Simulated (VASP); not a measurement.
# Band structure of BaSn₅, by element

BaSn₅ in the hexagonal space group P6/mmm; a = 5.361 Å and c = 7.060 Å. Computed with PBEsol in VASP (6 × 6 × 4 k-points). The size of the dots shows how much of each state lies on each element, as shares of the weight projected on atoms.

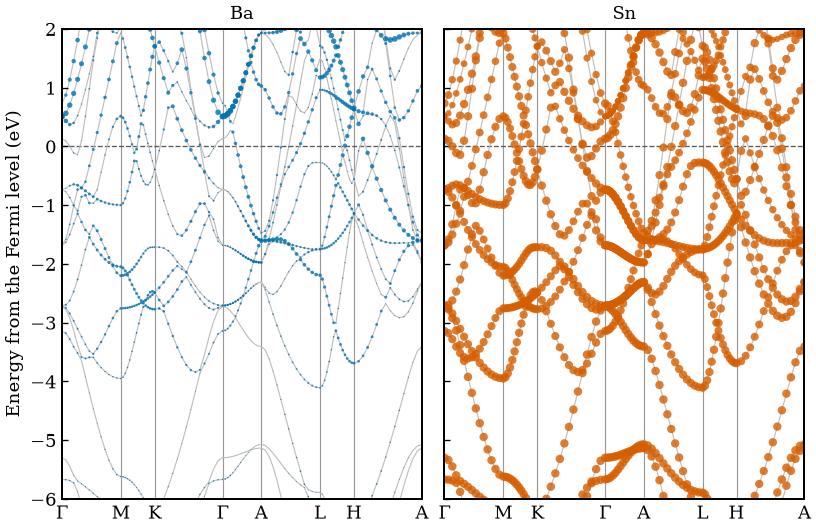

Within 0.3 eV of the Fermi level the states on these lines have 92 % of their weight on Sn and 8 % on Ba. No spin–orbit coupling is included, which for Sn changes the bands noticeably.

Run time: 1.8 min on 4 MPI ranks of Intel Xeon 6975P-C (Granite Rapids), shared host (VASP, SCF and bands, PBEsol, BaSn5, 6 atoms, k-mesh 6×6×4, cutoff 400 eV).
